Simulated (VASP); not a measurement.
# Which axis? Three views of SrZn₂Ge₂

SrZn₂Ge₂, tetragonal, space group I4/mmm (No. 139), with a = 4.351 Å and c = 10.461 Å. The picture shows the structure after relaxing cell and atoms with PBEsol in VASP.

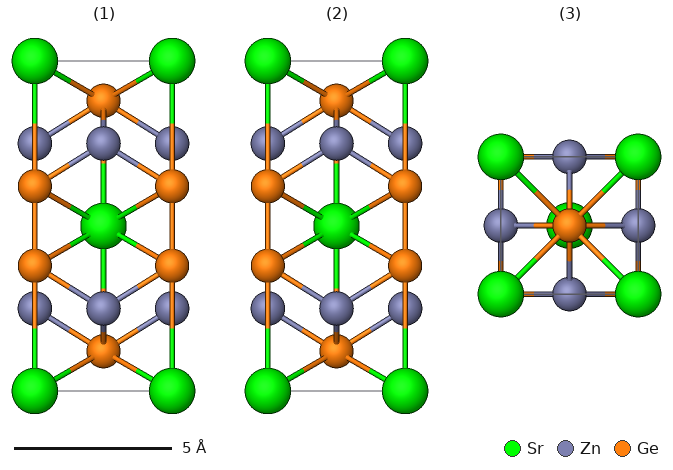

## Questions

1. Which panel looks down c?

## Answers

1. Panel (3). Down c the outline of a tetragonal cell is a square, 4.35 Å on a side. The other two show rectangles of 4.35 by 10.46 Å.

Atoms that lie behind one another merge in such a view: the 27 balls drawn show at 17 places down a, 17 places down b and 9 places down c.

Whether SrZn₂Ge₂ takes this structure at room conditions isn't tested here.

The run (VASP, cell relaxation, PBEsol, SrZn2Ge2, 5 atoms, k-mesh 8×8×8, cutoff 310 eV) took 7 min on 8 MPI ranks of AMD EPYC 7R13 (Zen 3), shared host.
